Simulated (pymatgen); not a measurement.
# AgAu in two crystal structures

AgAu is shown here in two structures: hexagonal P6̄m2 with a = 2.935 Å and c = 4.697 Å, and trigonal R3̄m with a = 2.915 Å and c = 14.192 Å; both cells were computed by DFT. Both are simulations from the crystal structure: Mo Kα₁ radiation (0.7093 Å), from 1° to 50°, kinematic theory, B factors of 1.0 to 1.3 Å². Only the 25 strongest lines are included.

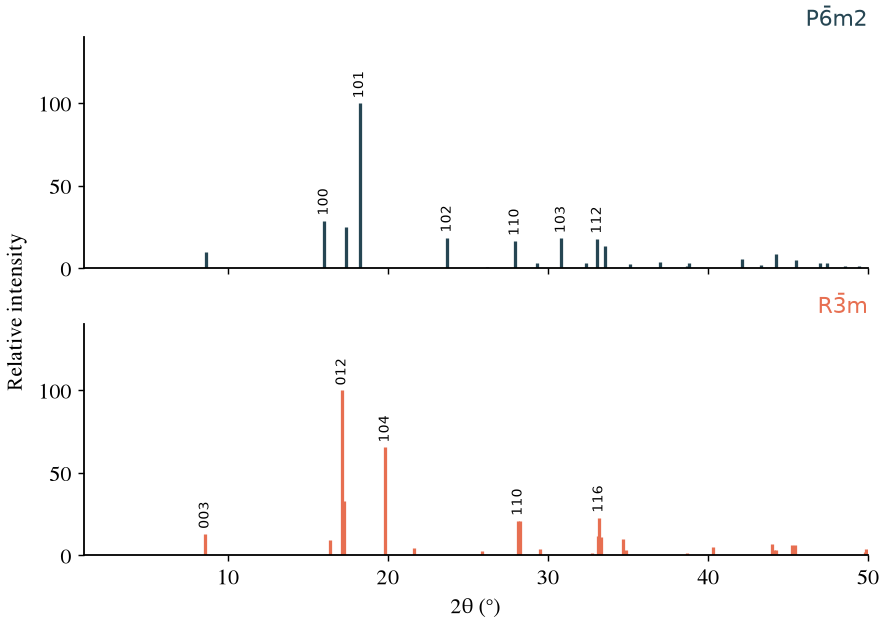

A line at 18.26° (100 %) points to P6̄m2: R3̄m has none within 0.6° of it. A line at 19.86° (65 %) points to R3̄m: P6̄m2 has none within 0.6° of it. The P6̄m2 form takes 17.5 Å³ an atom, the R3̄m form 17.4 Å³. The simulation doesn't tell which of the two is stable.

What the underlying runs cost (pymatgen, X-ray powder pattern, AgAu): 2 runs, 0.95 to 0.96 s each, on 1 thread of Intel Xeon 6975P-C (Granite Rapids), shared host.
